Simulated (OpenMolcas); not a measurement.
**Re²⁺ among point charges: CASSCF levels and susceptibility**

How does a field of 6 point charges split the states of Re²⁺, and what χT follows?

Method: state-averaged CASSCF, spin-orbit coupling by RASSI with atomic mean-field integrals. Code: OpenMolcas 26.06.

## (1) Starting point

```
Species                           : Re²⁺ (rhenium, Z = 75, 73 electrons)
Basis                             : ANO-RCC-VTZP [8s7p5d3f2g1h], 104 functions
Scalar Hamiltonian                : DKH2, point nucleus
Inactive shells                   : 1s 2s 2p 3s 3p 3d 4s 4p 4d 4f 5s 5p
Active space                      : 5 electrons in 5 orbitals (5d)
Some configurations of this space : 5d⁵
Orbitals                          : optimised for each spin and parity, averaged over all roots
```

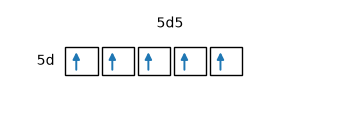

Occupation of the outer shells (arrows by Hund's rule).

The ion sits among 6 point charges of -1.7 e arranged as a trigonal antiprism (D3d), 2.08 Å from the ion, with a polar angle of 50.9° against the regular 54.74°. The active orbitals were held to one l.

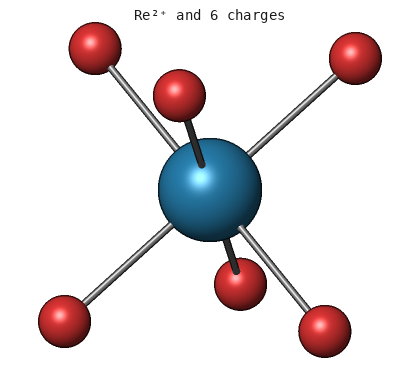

The ion and the point charges (red).

Each step is its own input file, run in one work folder so that later steps find the files of earlier ones. Only the result sections of each output are shown. Labels, J, g values, rates, χT and fits are worked out afterwards by a script from the matrices that RASSI stores. The input lists half of the charges; inversion (Group=XYZ) makes the rest.

## (2) Basis and integrals

File a.inp:

```
&GATEWAY
Coord
1

Re 0.0 0.0 0.0
Basis=ANO-RCC-VTZP
Group=XYZ
NoMove
AngMom=0.0 0.0 0.0
AMFI
XField
3 Angstrom 0
0.000000 1.614271 1.311690 -1.700000
1.398000 -0.807135 1.311690 -1.700000
1.398000 0.807135 -1.311690 -1.700000
&SEWARD
```

On the command line:

```
OMP_NUM_THREADS=1 MOLCAS_MEM=1689 MOLCAS_PROJECT=a pymolcas a.inp > a.log
```

The program printed:

```text
Basis set label: RE.ANO-RCC...8S7P5D3F2G1H.

      Electronic valence basis set:
      ------------------
      Associated Effective Charge  75.000000 au
      Associated Actual Charge     75.000000 au
      Nuclear Model: Point charge

      Shell  nPrim  nBasis  Cartesian Spherical Contaminant
         s      24       8        X
         p      21       7        X
         d      15       5                 X
         f      11       3                 X
         g       4       2                 X
         h       2       1                 X
                  Relativistic Douglas-Kroll-Hess integrals:
                    - DKH order of Hamiltonian: 2
                    - DKH order of Properties : 0
                  Atomic mean-field integrals
```

## (3) Reference wave functions, sextets of even parity, 1 root

File a.inp:

```
&RASSCF
FileOrb=start.orb
Symmetry=1
Spin=6
nActEl=5 0 0
Inactive=15 19
Ras2=5 0
CIRoot=1 1 1
SDav=1
CIMx=300
Iter=120 100
PrWF=0.3
OrbListing=Nothing
MaxOrb=0
SupSym
1
25 4 5 6 7 8 10 11 12 13 14 16 17 18 19 20 24 25 26 27 28 29 30 31 32
33
0
>>> COPY $Project.JobIph JOB001
```

start.orb holds the contracted functions of the basis, ordered by shell, or the orbitals of the step before.

The program printed, shortened:

```text
[...]
      Number of active orbitals                  5
[...]
      Spin quantum number                      2.5
[...]
      Active orbitals                            5   0
[...]
      Number of CSFs                             1
      Number of root(s) required                 1
[...]
      Convergence after  9 iterations
[...]
      Natural orbitals and occupation numbers for root  1
      sym 1:   1.000000   1.000000   1.000000   1.000000   1.000000
::    RASSCF root number  1 Total energy: -16681.03308928
```

## (4) Reference wave functions, quartets of even parity, 24 roots

File a.inp:

```
&RASSCF
FileOrb=start.orb
Symmetry=1
Spin=4
nActEl=5 0 0
Inactive=15 19
Ras2=5 0
CIRoot=24 24 1
SDav=24
CIMx=300
Iter=120 100
PrWF=0.3
OrbListing=Nothing
MaxOrb=0
SupSym
1
25 4 5 6 7 8 10 11 12 13 14 16 17 18 19 20 24 25 26 27 28 29 30 31 32
33
0
>>> COPY $Project.JobIph JOB002
```

On the command line:

```
OMP_NUM_THREADS=1 MOLCAS_MEM=1689 MOLCAS_PROJECT=a pymolcas a.inp > a.log
```

The program printed, shortened:

```text
[...]
      Number of active orbitals                  5
[...]
      Spin quantum number                      1.5
[...]
      Active orbitals                            5   0
[...]
      Number of CSFs                            24
      Number of root(s) required                24
[...]
      Convergence after  9 iterations
[...]
      Natural orbitals and occupation numbers for root  1
      sym 1:   1.489498   1.000000   1.489506   0.510494   0.510502
      Natural orbitals and occupation numbers for root  2
      sym 1:   1.398313   0.415003   1.580243   0.601687   1.004754
      Natural orbitals and occupation numbers for root  3
      sym 1:   1.408986   1.574185   1.001849   0.423417   0.591563
::    RASSCF root number  1 Total energy: -16680.99587204
::    RASSCF root number  2 Total energy: -16680.99225203
::    RASSCF root number  3 Total energy: -16680.99225202
[...]
::    RASSCF root number 21 Total energy: -16680.82350615
::    RASSCF root number 22 Total energy: -16680.81164849
::    RASSCF root number 23 Total energy: -16680.81164847
::    RASSCF root number 24 Total energy: -16680.80756608
```

## (5) Reference wave functions, doublets of even parity, 75 roots

File a.inp:

```
&RASSCF
FileOrb=start.orb
Symmetry=1
Spin=2
nActEl=5 0 0
Inactive=15 19
Ras2=5 0
CIRoot=75 75 1
SDav=75
CIMx=300
Iter=120 100
PrWF=0.3
OrbListing=Nothing
MaxOrb=0
SupSym
1
25 4 5 6 7 8 10 11 12 13 14 16 17 18 19 20 24 25 26 27 28 29 30 31 32
33
0
>>> COPY $Project.JobIph JOB003
```

On the command line:

```
OMP_NUM_THREADS=1 MOLCAS_MEM=1689 MOLCAS_PROJECT=a pymolcas a.inp > a.log
```

The program printed, shortened:

```text
[...]
      Number of active orbitals                  5
[...]
      Spin quantum number                      0.5
[...]
      Active orbitals                            5   0
[...]
      Number of CSFs                            75
      Number of root(s) required                75
[...]
      Convergence after  8 iterations
[...]
      Natural orbitals and occupation numbers for root  1
      sym 1:   1.969145   0.030955   0.999798   0.030956   1.969145
      Natural orbitals and occupation numbers for root  2
      sym 1:   1.008384   0.036159   1.957880   0.032049   1.965528
      Natural orbitals and occupation numbers for root  3
      sym 1:   1.963962   0.026534   1.959495   0.041767   1.008241
::    RASSCF root number  1 Total energy: -16680.99796958
::    RASSCF root number  2 Total energy: -16680.98827767
::    RASSCF root number  3 Total energy: -16680.98827766
[...]
::    RASSCF root number 27 Total energy: -16680.87689861
::    RASSCF root number 28 Total energy: -16680.87510345
::    RASSCF root number 29 Total energy: -16680.87018668
::    RASSCF root number 30 Total energy: -16680.87018667
```

## (6) RASSI: spin-orbit coupling between the states

File a.inp:

```
&RASSI
NrOfJobIphs=3 1 24 75
1
1 2 3 4 5 6 7 8 9 10 11 12 13 14 15 16 17 18 19 20 21 22 23 24
1 2 3 4 5 6 7 8 9 10 11 12 13 14 15 16 17 18 19 20 21 22 23 24 25 26 27
28 29 30 31 32 33 34 35 36 37 38 39 40 41 42 43 44 45 46 47 48 49 50 51
52 53 54 55 56 57 58 59 60 61 62 63 64 65 66 67 68 69 70 71 72 73 74 75
IphNames
JOB001
JOB002
JOB003
EJob
SpinOrbit
DIPRint=1.0
SOCoupling=1000.0
Subsets=2
Property=9
'ANGMOM' 1 'ANGMOM' 2 'ANGMOM' 3 'MLTPL  1' 1 'MLTPL  1' 2 'MLTPL  1' 3
'AMFI' 1 'AMFI' 2 'AMFI' 3
SOProperty=3
'ANGMOM' 1 'ANGMOM' 2 'ANGMOM' 3
```

The program printed:

```text
SPIN-FREE ENERGIES:
  (Shifted by EMIN (a.u.) =     -16681.0330892780)

 SF State       Relative EMIN(au)   Rel lowest level(eV)    D:o, cm**(-1)      L_eff

     1             0.0000000000        0.0000000000              0.0000         0.0
    26             0.0351197007        0.9556557404           7707.8834         4.3
     2             0.0372172418        1.0127327412           8168.2404         3.2
     3             0.0408372513        1.1112382185           8962.7407         2.9
     4             0.0408372579        1.1112383984           8962.7421         2.9
    27             0.0448116087        1.2193859937           9835.0113         4.5
    28             0.0448116189        1.2193862691           9835.0135         4.5
     5             0.0527340233        1.4349658770          11573.7803         3.4
     6             0.0729051863        1.9838511827          16000.8389         3.3
     7             0.0729052305        1.9838523868          16000.8486         3.3
    29             0.0846145692        2.3024797255          18570.7514         4.7
    30             0.0846145794        2.3024800018          18570.7536         4.7
    31             0.0850741531        2.3149856402          18671.6184         4.7
    32             0.0853756398        2.3231895099          18737.7871         5.1
     8             0.0901588465        2.4533471948          19787.5796         3.5
     9             0.0901588897        2.4533483700          19787.5891         3.5
    33             0.0913087143        2.4846366923          20039.9464         5.0
    34             0.0913087202        2.4846368537          20039.9477         5.0
    35             0.0934960277        2.5441565229          20520.0062         4.9
    10             0.0993342351        2.7030222394          21801.3446         3.9
    11             0.1004112358        2.7323289211          22037.7190         3.3
    12             0.1004112383        2.7323289878          22037.7195         3.3
    36             0.1058720815        2.8809261034          23236.2361         4.6
    37             0.1058720916        2.8809263767          23236.2383         4.6
    13             0.1097825667        2.9873358242          24094.4883         2.7
    38             0.1188801802        3.2348945012          26091.1837         4.2
    39             0.1188801985        3.2348949990          26091.1877         4.2
    40             0.1197555512        3.2587145578          26283.3054         4.2
    14             0.1214054670        3.3036110554          26645.4201         2.5
    15             0.1214054784        3.3036113663          26645.4226         2.5
    16             0.1314260003        3.5762836577          28844.6730         2.2
    41             0.1317940085        3.5862976699          28925.4414         3.9
    42             0.1347096989        3.6656376478          29565.3615         4.5
    43             0.1347097070        3.6656378690          29565.3633         4.5
    44             0.1388680274        3.7787915314          30478.0091         5.0
    45             0.1426810661        3.8825495985          31314.8744         5.0
    46             0.1426810743        3.8825498227          31314.8762         5.0
    47             0.1471817018        4.0050181363          32302.6497         4.4
    48             0.1484336128        4.0390843690          32577.4124         3.4
    49             0.1484336390        4.0390850830          32577.4182         3.4
Eigenvalues of complex Hamiltonian:
   -----------------------------------
  (Shifted by EMIN (a.u.) =     -16681.0330892780)

 SO State       Relative EMIN(au)   Rel lowest level(eV)    D:o, cm**(-1)     J-value

     1            -0.0139042856        0.0000000000              0.0000         1.8
     2            -0.0139042856        0.0000000000              0.0000         1.8
     3            -0.0110346036        0.0780880253            629.8224         2.3
     4            -0.0110346036        0.0780880253            629.8224         2.3
     5            -0.0107713253        0.0852521912            687.6053         2.2
     6            -0.0107713253        0.0852521912            687.6053         2.2
     7             0.0085318098        0.6105172575           4924.1538         2.7
     8             0.0085318098        0.6105172575           4924.1538         2.7
     9             0.0251420450        1.0625047834           8569.6790         2.9
    10             0.0251420450        1.0625047834           8569.6790         2.9
    11             0.0267911042        1.1073779711           8931.6057         2.6
    12             0.0267911042        1.1073779711           8931.6057         2.6
    13             0.0339355741        1.3017888992          10499.6356         2.8
    14             0.0339355741        1.3017888992          10499.6356         2.8
    15             0.0360276620        1.3587175113          10958.7958         2.7
    16             0.0360276620        1.3587175113          10958.7958         2.7
    17             0.0370100157        1.3854487172          11174.3975         2.7
    18             0.0370100157        1.3854487172          11174.3975         2.7
    19             0.0420272906        1.5219757230          12275.5621         2.7
    20             0.0420272906        1.5219757230          12275.5621         2.7
    21             0.0421301501        1.5247746718          12298.1371         3.0
    22             0.0421301501        1.5247746718          12298.1371         3.0
    23             0.0492707097        1.7190791974          13865.3088         3.1
    24             0.0492707097        1.7190791974          13865.3088         3.1
    25             0.0520644095        1.7950996408          14478.4550         3.1
    26             0.0520644095        1.7950996408          14478.4550         3.1
    27             0.0574583020        1.9418749344          15662.2776         3.3
    28             0.0574583020        1.9418749344          15662.2776         3.3
    29             0.0621593640        2.0697973487          16694.0415         3.4
    30             0.0621593640        2.0697973487          16694.0415         3.4
    31             0.0640339644        2.1208078229          17105.4687         3.2
    32             0.0640339644        2.1208078229          17105.4687         3.2
    33             0.0656716651        2.1653719298          17464.9024         4.0
    34             0.0656716651        2.1653719298          17464.9024         4.0
    35             0.0675355210        2.2160900320          17873.9715         3.9
    36             0.0675355210        2.2160900320          17873.9715         3.9
    37             0.0696385188        2.2733155194          18335.5262         3.3
    38             0.0696385188        2.2733155194          18335.5262         3.3
    39             0.0729119523        2.3623901807          19053.9618         3.2
    40             0.0729119523        2.3623901807          19053.9618         3.2
    41             0.0774296926        2.4853241575          20045.4912         3.3
Weights of the five most important spin-orbit-free states for each spin-orbit state.

 SO State  Total energy (au)           Spin-free states, spin, and weights
 -------------------------------------------------------------------------------------------------------
    1        -0.013904       1 2.5  0.6547    4 1.5  0.0945    3 1.5  0.0945    2 1.5  0.0329   28 0.5  0.0296
    2        -0.013904       1 2.5  0.6547    4 1.5  0.0945    3 1.5  0.0945    2 1.5  0.0329   28 0.5  0.0296
    3        -0.011035       1 2.5  0.8040    2 1.5  0.0751    4 1.5  0.0364    3 1.5  0.0364   26 0.5  0.0162
    4        -0.011035       1 2.5  0.8040    2 1.5  0.0751    4 1.5  0.0364    3 1.5  0.0364   26 0.5  0.0162
    5        -0.010771       1 2.5  0.8276    2 1.5  0.0531    3 1.5  0.0412    4 1.5  0.0412   16 1.5  0.0069
    6        -0.010771       1 2.5  0.8276    2 1.5  0.0531    3 1.5  0.0412    4 1.5  0.0412   16 1.5  0.0069
    7         0.008532       1 2.5  0.2565   26 0.5  0.2503   27 0.5  0.1283   28 0.5  0.1283    2 1.5  0.0653
    8         0.008532       1 2.5  0.2565   26 0.5  0.2503   27 0.5  0.1283   28 0.5  0.1283    2 1.5  0.0653
    9         0.025142      26 0.5  0.2906    3 1.5  0.1402    4 1.5  0.1402    1 2.5  0.1102   27 0.5  0.0813
   10         0.025142      26 0.5  0.2906    3 1.5  0.1402    4 1.5  0.1402    1 2.5  0.1102   27 0.5  0.0813
   11         0.026791       2 1.5  0.4017    3 1.5  0.1374    4 1.5  0.1374   28 0.5  0.1070   27 0.5  0.1070
   12         0.026791       2 1.5  0.4017    3 1.5  0.1374    4 1.5  0.1374   28 0.5  0.1070   27 0.5  0.1070
```

These steps: 72 s of run time, 1 thread, shared host.

States without spin-orbit coupling:

| state | degeneracy | E (cm-1) | free-ion L (%) |
| --- | --- | --- | --- |
| 6A1 | 1 | 0 | S (100) |
| 2A1 | 1 | 7708 | I (26) |
| 4A2 | 1 | 8168 | G (59) |
| 4E | 2 | 8963 | G (48) |
| 2E | 2 | 9835 | I (31) |
| 4A1 | 1 | 11574 | G (54) |
| 4E | 2 | 16001 | G (52) |
| 2E | 2 | 18571 | I (37) |
| 2A2 | 1 | 18672 | I (51) |
| 2A2 | 1 | 18738 | I (47) |
| 4E | 2 | 19788 | G (69) |
| 2E | 2 | 20040 | I (50) |
| 2A1 | 1 | 20520 | I (51) |
| 4A1 | 1 | 21801 | G (100) |
| 4E | 2 | 22038 | G (57) |
| 2E | 2 | 23236 | I (37) |
| 4A1 | 1 | 24094 | D (70) |
| 2E | 2 | 26091 | F (32) |
| 2A1 | 1 | 26283 | G (35) |
| 4E | 2 | 26645 | D (75) |
| 4A2 | 1 | 28845 | P (52) |
| 2A2 | 1 | 28925 | F (40) |
| 2E | 2 | 29565 | I (44) |
| 2A1 | 1 | 30478 | I (58) |

With spin-orbit coupling:

```
E (cm-1)  Degeneracy  Label  2S+1               g
     0.0           2   E1/2     6  1.09 1.09 6.86
   629.8           2   E1/2     6  0.48 4.48 4.48
   687.6           2   E3/2     6  0.00 0.00 5.77
    4924           2   E1/2     2  2.18 2.18 2.73
    8570           2   E1/2     2  0.15 0.15 1.43
    8932           2   E3/2     4  0.00 0.00 3.24
   10500           2   E3/2     4  0.00 0.00 4.52
   10959           2   E1/2     4  0.18 0.18 0.58
   11174           2   E1/2     4  0.14 0.14 2.65
   12276           2   E1/2     4  1.55 1.55 1.75
   12298           2   E3/2     4  0.00 0.00 2.11
   13865           2   E1/2     4  1.24 1.24 1.53
   14478           2   E1/2     4  0.30 1.51 1.51
   15662           2   E3/2     4  0.00 0.00 0.19
   16694           2   E1/2     4  0.33 0.33 0.62
   17105           2   E1/2     4  0.03 0.03 2.03
   17465           2   E3/2     4  0.00 0.00 2.19
   17874           2   E1/2     2  0.91 0.91 1.71
   18336           2   E3/2     2  0.00 0.00 1.39
   19054           2   E1/2     4  0.12 0.12 5.61
   20045           2   E1/2     4  0.93 0.93 2.44
   20877           2   E1/2     4  1.22 1.22 1.98
   20932           2   E1/2     4  1.37 1.48 1.48
   21292           2   E1/2     4  0.37 0.37 0.91
```

The table of states holds 24 of 67 computed; the rest, higher up, is left out. Principal g values are given for doublets only; a zero marks a field direction without first-order Zeeman splitting.

Powder χT (cm³ K/mol): 1.55 at 2 K, 1.57 at 5 K, 1.59 at 10 K, 1.63 at 20 K, 1.76 at 50 K, 1.97 at 100 K, 2.19 at 150 K, 2.40 at 200 K, 2.60 at 250 K, 2.78 at 300 K.

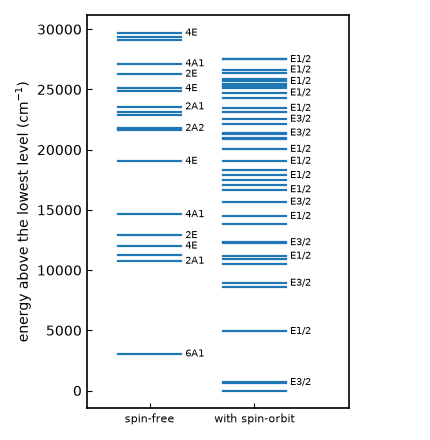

The states in the field without (left) and with (right) spin-orbit coupling.

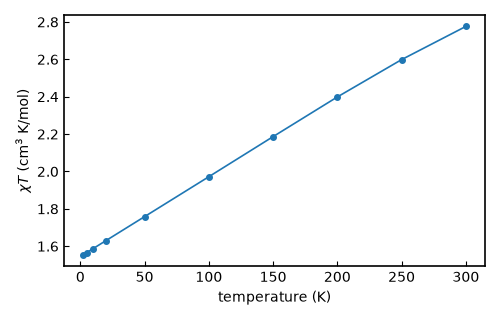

χT against temperature.

## (7) What came out

| quantity | value |
| --- | --- |
| method | CASSCF |
| spin-free ground state | 6A1, 1-fold in its orbital part |
| lowest level | 2-fold E1/2, g = 1.09, 1.09, 6.86 |
| next level | 629.8 cm⁻¹ |
| χT at 300 K | 2.78 cm³ K/mol |
| effective moment at 300 K | 4.71 μB |

**Reading.** The spin-free ground state (6A1) comes to 100 % from free-ion S terms and keeps the highest spin of the shell. χT at 300 K is 2.78, against 4.39 cm³ K/mol for the spin alone, so orbital moment, zero-field splitting or mixing of spin states lowers it. An active space of the d shell alone favours high spin; real ions in strong fields can be low spin. Point charges leave out covalency, so the field and the spin state can differ from those of real complexes. With metal d orbitals alone active, the gaps between spin states are rough; where two lie within a few thousand cm-1, their order is open. This is an electrostatic model: the charges have no orbitals.

Run time: the OpenMolcas run behind this took 72 s of wall time on one thread (processor not recorded).
